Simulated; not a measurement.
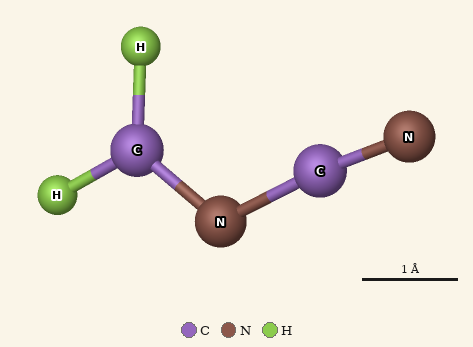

Fig. 1: The input geometry (ball-and-stick view, seen at a tilt). Bond lengths as drawn: C–H 1.09 Å and C–N 1.16 to 1.33 Å.

**Single-point calculation of C2H2N2**

- system: C2H2N2
- method: RHF-CCSD(T), frozen core/def2-SVP

The geometry comes from this level: PBE0-D4/def2-TZVP.

### What the program printed
```
Functional definition: HF
  name "HF"
  cite "Fock, Z. Phys. 61, 126 (1930) doi:10.1007/BF01340294"
  parent pbe
  exchange = exact_x
  correlation = 0
679 factors; integrals over basis functions are off by at most 1.3e-3 eV
mean field evaluation 1: about -5047.3897 eV, gradient 3.4e1 eV
mean field evaluation 2: about -5047.3955 eV, gradient 3.4e1 eV
mean field evaluation 4: about -5050.4642 eV, gradient 4.1e0 eV
mean field evaluation 8: about -5050.5352 eV, gradient 1.5e-1 eV
mean field evaluation 16: about -5050.5161 eV, gradient 2.1e0 eV
mean field -5050.53536284 eV, -185.6037512087 hartree, gradient 1.9e-6 eV, S^2 0.000000; 0 other end points of the search recorded, 0 dependent functions left out; unrestricted orbitals would lower it
4 core orbitals not correlated: weight in the atoms' cores, before any rotation towards them, 1.000 or more for the frozen orbitals, at most 0.000 for the correlated occupied ones
reference -5050.53536284 eV, -185.6037512087 hartree; 10, 10 occupied and 52, 52 virtual orbitals, 679 factors
second order -15.37809521 eV of doubles, -0.00000000 eV of singles
cycle   1  -15.23750925 eV  change    1.4e-1 eV  update   1.1e-1
cycle   2  -15.76192531 eV  change   -5.2e-1 eV  update   3.5e-2
cycle   3  -15.89645209 eV  change   -1.3e-1 eV  update   1.9e-2
cycle   4  -15.89626742 eV  change    1.8e-4 eV  update   5.5e-3
cycle   5  -15.89895902 eV  change   -2.7e-3 eV  update   2.8e-3
cycle   6  -15.89974875 eV  change   -7.9e-4 eV  update   7.7e-4
cycle   7  -15.89935496 eV  change    3.9e-4 eV  update   4.0e-4
cycle   8  -15.89926452 eV  change    9.0e-5 eV  update   1.5e-4
cycle   9  -15.89926481 eV  change   -2.9e-7 eV  update   5.2e-5
cycle  10  -15.89924440 eV  change    2.0e-5 eV  update   1.9e-5
```

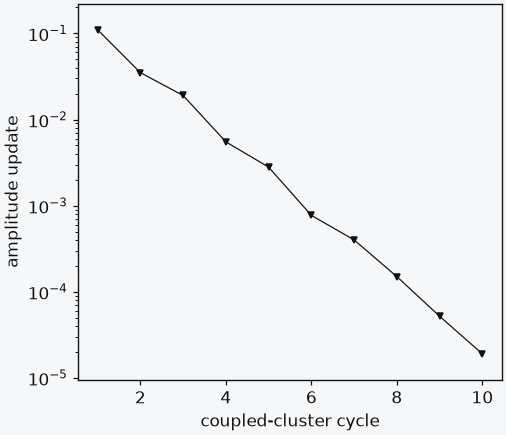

Fig. 2: Convergence of the coupled-cluster equations: amplitude update against the coupled-cluster cycle. The residual falls at every step.

```
perturbative correction -0.66812529 eV, -0.0245531514 hartree
Total energy: -5067.10273253 eV, -186.2125908150 hartree
```

The run was set up as follows.

### Input file
```yaml
crystal:
  periodic: [false, false, false]
  atoms:
    - {symbol: C, position_ang: [-0.380809, 0.834407, -0.193571]}
    - {symbol: N, position_ang: [-0.552531, -0.423101, -0.196859]}
    - {symbol: C, position_ang: [0.426300, -1.233841, 0.208420]}
    - {symbol: N, position_ang: [1.207486, -2.018677, 0.538860]}
    - {symbol: H, position_ang: [0.544420, 1.316762, 0.128228]}
    - {symbol: H, position_ang: [-1.202766, 1.460450, -0.531278]}
basis:
  gaussian: {orbitals: def2-SVP}
correlation: {method: ccsd_t}
```

Launched with:
```bash
dft run in.yaml --threads 2 --pin off --events-out ev --progress --plain --max-ram 4352MiB
```

### Key numbers

```json
{"quantity": "outcome", "value": "converged"}
{"quantity": "total energy", "value": "−5067.1027 eV"}
{"quantity": "mean-field energy", "value": "−5050.5354 eV"}
{"quantity": "CCSD correlation", "value": "−15.8992 eV"}
{"quantity": "(T) correction", "value": "−0.6681 eV"}
{"quantity": "T1 diagnostic", "value": "0.016"}
{"quantity": "SCF solution under orbital rotations", "value": "stable within restricted orbitals"}
{"quantity": "hardware", "value": "2 threads of Arm Neoverse V2, 23 GiB of memory available, shared host"}
{"quantity": "wall time", "value": "1.2 s (CPU time 2.3 s)"}
{"quantity": "peak memory", "value": "0.17 GiB"}
```
